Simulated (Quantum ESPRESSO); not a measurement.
## CaF2 (Fluorite): a worked LO-TO splitting

Wanted: the LO mode of CaF2 (Fluorite) from the TO mode and the field response.

Main program and level: Quantum ESPRESSO 7.5; DFT LDA, scalar-relativistic, plane waves, PseudoDojo norm-conserving pseudopotentials.

### Step 1. The relaxed structure

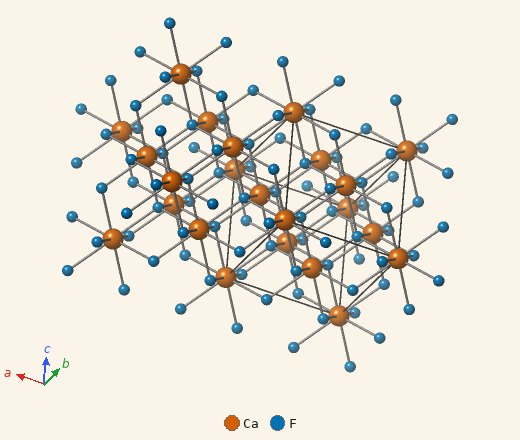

The starting structure, seen from a free direction (calcium orange, fluorine blue). 2×1×1 cells are drawn. This picture shows the conventional cell, with its axes. Some periodic images of atoms are drawn too.

Structure file:

```
CELL_PARAMETERS angstrom
-2.66021 0.00000 2.66021
0.00000 2.66021 2.66021
-2.66021 2.66021 0.00000
ATOMIC_POSITIONS crystal
Ca 0.00000 0.00000 0.00000
F 0.75000 0.75000 0.75000
F 0.25000 0.25000 0.25000
```

This is the cell after its relaxation at this level of theory, not the database cell from which that began.

### Step 2. What the response run gave

A linear-response run on the relaxed cell, with the response to an electric field; only its zone-centre results are used. Cutoff 92 Ry, k mesh 8×8×8.

What it wrote:

```text
[banners, grids, parts of the stress and lines that vanish by symmetry left out]
Program PHONON v.7.5
     Reading xml data from directory:

[...]
Exchange-correlation= PW
                           (   1   4   0   0   0   0   0)
[...]
kinetic-energy cut-off    =      92.0000  Ry
     charge density cut-off    =     368.0000  Ry
     convergence threshold     =      1.0E-18
[...]
Exchange-correlation= PW
                           (   1   4   0   0   0   0   0)
[...]
q = (   0.0000000   0.0000000   0.0000000 )
     49 Sym.Ops. (with q -> -q+G )
     G cutoff =  471.1392  (  30395 G-vectors)     FFT grid: ( 45, 45, 45)
     number of k points=    29
[...]
Mode symmetry, O_h (m-3m)  point group:
[...]
Dielectric constant
[...]
End of electric fields calculation
          Dielectric constant in cartesian axis
          (       2.364581581      -0.000000000       0.000000000 )
          (      -0.000000000       2.364581581       0.000000000 )
          (       0.000000000       0.000000000       2.364581581 )
          Effective charges (d Force / dE) in cartesian axis without acoustic sum rule applied (asr)
           atom    1  Ca    Mean Z*:        2.38211
      Ex  (        2.38211        0.00000        0.00000 )
      Ey  (        0.00000        2.38211       -0.00000 )
      Ez  (        0.00000       -0.00000        2.38211 )
           atom    2  F     Mean Z*:       -1.19095
      Ex  (       -1.19095        0.00000       -0.00000 )
      Ey  (       -0.00000       -1.19095        0.00000 )
      Ez  (       -0.00000        0.00000       -1.19095 )
           atom    3  F     Mean Z*:       -1.19095
      Ex  (       -1.19095        0.00000       -0.00000 )
      Ey  (       -0.00000       -1.19095        0.00000 )
      Ez  (       -0.00000        0.00000       -1.19095 )
          Effective charges Sum: Mean:        0.00020
[...]
Effective charges (d Force / dE) in cartesian axis with asr applied:
           atom    1  Ca    Mean Z*:        2.38204
[...]
atom    2  F     Mean Z*:       -1.19102
[...]
atom    3  F     Mean Z*:       -1.19102
[...]
Representation #   1 modes #   1   2   3
[...]
End of self-consistent calculation
     Convergence has been achieved
     Representation #   2 modes #   4   5   6
[...]
End of self-consistent calculation
     Convergence has been achieved
     Representation #   3 modes #   7   8   9
[...]
End of self-consistent calculation
     Convergence has been achieved
[...]
Dielectric constant in cartesian axis
          (       2.364581581      -0.000000000       0.000000000 )
          (      -0.000000000       2.364581581       0.000000000 )
          (       0.000000000       0.000000000       2.364581581 )
          Effective charges (d Force / dE) in cartesian axis without acoustic sum rule applied (asr)
           atom    1  Ca    Mean Z*:        2.38211
      Ex  (        2.38211        0.00000        0.00000 )
      Ey  (        0.00000        2.38211       -0.00000 )
      Ez  (        0.00000       -0.00000        2.38211 )
           atom    2  F     Mean Z*:       -1.19095
      Ex  (       -1.19095        0.00000       -0.00000 )
      Ey  (       -0.00000       -1.19095        0.00000 )
      Ez  (       -0.00000        0.00000       -1.19095 )
           atom    3  F     Mean Z*:       -1.19095
      Ex  (       -1.19095        0.00000       -0.00000 )
      Ey  (       -0.00000       -1.19095        0.00000 )
      Ez  (       -0.00000        0.00000       -1.19095 )
          Effective charges Sum: Mean:        0.00020
[...]
Effective charges (d Force / dE) in cartesian axis with asr applied:
           atom    1  Ca    Mean Z*:        2.38204
[...]
atom    2  F     Mean Z*:       -1.19102
[...]
atom    3  F     Mean Z*:       -1.19102
[...]
q = (    0.000000000   0.000000000   0.000000000 )
[...]
freq (    1) =      -0.083441 [THz] =      -2.783301 [cm-1]
     freq (    2) =      -0.083441 [THz] =      -2.783301 [cm-1]
     freq (    3) =      -0.083441 [THz] =      -2.783301 [cm-1]
     freq (    4) =       8.358691 [THz] =     278.815913 [cm-1]
     freq (    5) =       8.358691 [THz] =     278.815913 [cm-1]
     freq (    6) =       8.358691 [THz] =     278.815913 [cm-1]
     freq (    7) =      10.180010 [THz] =     339.568575 [cm-1]
     freq (    8) =      10.180010 [THz] =     339.568575 [cm-1]
     freq (    9) =      10.180010 [THz] =     339.568575 [cm-1]
[...]
Mode symmetry, O_h (m-3m)  point group:
     freq (   1-   3) =         -2.8  [cm-1]   --> T_1u G_15  G_4- I
     freq (   4-   6) =        278.8  [cm-1]   --> T_1u G_15  G_4- I
     freq (   7-   9) =        339.6  [cm-1]   --> T_2g G_25' G_5+ R

   JOB DONE.
```

```csv
quantity,value
cell volume Ω (Å³),37.651
mass of Ca (u),40.078
mass of F (u),18.998
"Born charge of Ca, raw (e)",2.382
"Born charge of F, raw (e)",-1.191
ε∞,2.365
ω(TO) after the sum rule (cm⁻¹),278.8
```

### Step 3. The calculation

The charges must sum to zero over the cell; taking off their mean, 0.000 e, leaves Z* = 2.382 e on Ca. In the polar mode Ca moves against the two F, so the reduced mass is μ = 40.08 × 38.00 / 78.07 = 19.505 u.

A longitudinal wave builds up a field that adds to the restoring force: ω(LO)² = ω(TO)² + 4π Z*² / (μ Ω ε∞), in Hartree atomic units. With μ = 35555 electron masses and Ω = 254.08 bohr³ the second term is 3.3380e-06 Ha², or 160787 cm⁻² (1 Ha = 219474.6 cm⁻¹).

So ω(LO) = √(77746 + 160787) = 488.4 cm⁻¹, and by the Lyddane-Sachs-Teller relation ε₀ = ε∞ (ω(LO)/ω(TO))² = 7.25.

### Step 4. Check against the program

The analysis program adds the same non-analytic term to the full matrix, here for q along (1 0 0).

What it wrote:

```text
[banners, grids, parts of the stress and lines that vanish by symmetry left out]
[banner, memory and clock lines left out]
Program DYNMAT v.7.5

     Reading Dynamical Matrix from file g.dyn
     ...Force constants read
     ...epsilon and Z* read

     Polarizability (A^3 units)
     multiply by 0.687351 for Clausius-Mossotti correction
         4.088555   -0.000000    0.000000
        -0.000000    4.088555    0.000000
         0.000000    0.000000    4.088555

     IR activities are in (D/A)^2/amu units

# mode   [cm-1]    [THz]      IR
    1     -0.00   -0.0000    0.0000
    2      0.00    0.0000    0.0000
[...]
8    339.59   10.1806    0.0000
    9    488.40   14.6418    6.7116

[end of the log left out, with the tail of the file of modes that dynmat.x writes under the same name]
```

ε₀ comes from the program's run without a direction of q.

```csv
quantity,by hand,program
ω(LO) (cm⁻¹),488.4,488.4
ε₀,7.25,7.25
```

### Step 5. What came out

```
TO mode                    : 278.8 cm⁻¹
LO mode                    : 488.4 cm⁻¹
static dielectric constant : 7.255
```

The LO mode of CaF2 (Fluorite) lies at 488 cm⁻¹, 210 cm⁻¹ above the TO mode; the formula meets the program within 0.1 cm⁻¹, as it must for a cubic crystal with one polar mode. ω(LO)² − ω(TO)² goes with Z*²/ε∞: an error of 5 % in ε∞ would move the LO mode by 7.9 cm⁻¹, and semilocal functionals tend to overestimate ε∞. These are harmonic values at zero temperature, at the volume of this functional, for the structure held cubic; stability elsewhere in the zone is no part of this calculation.

Wall times in the study that this comes from, which may hold more runs than are used here (LDA, CaF2, 3 atoms, k-mesh 8×8×8, cutoff 92 Ry), on shared hosts:

| program | run | hardware | runs | wall time |
| --- | --- | --- | --- | --- |
| Quantum ESPRESSO's pw.x | SCF | 4 MPI ranks of Arm Neoverse V1 | 1 | 14 s |
| Quantum ESPRESSO's ph.x | phonons by linear response | 4 MPI ranks of Arm Neoverse V1 | 1 | 4.6 min |
| Quantum ESPRESSO's dynmat.x | zone-centre modes, IR and Raman | 1 thread of Arm Neoverse V1 | 2 | 0.46 s each |

Each time is that of one step. Some steps read the files of earlier runs, which need not all be listed here.

[Host names and launcher messages were left out of these logs when they were recorded.]

[Logs are printed without paths, hosts, clocks, repeated set-up lines and the standing remarks that a program may print on its own settings, such as how far it seeks lower states.]

[Hosts, paths, dates, database ids (printed as entryN), source tags and the programs' standing remarks are cut or masked in the printed files.]
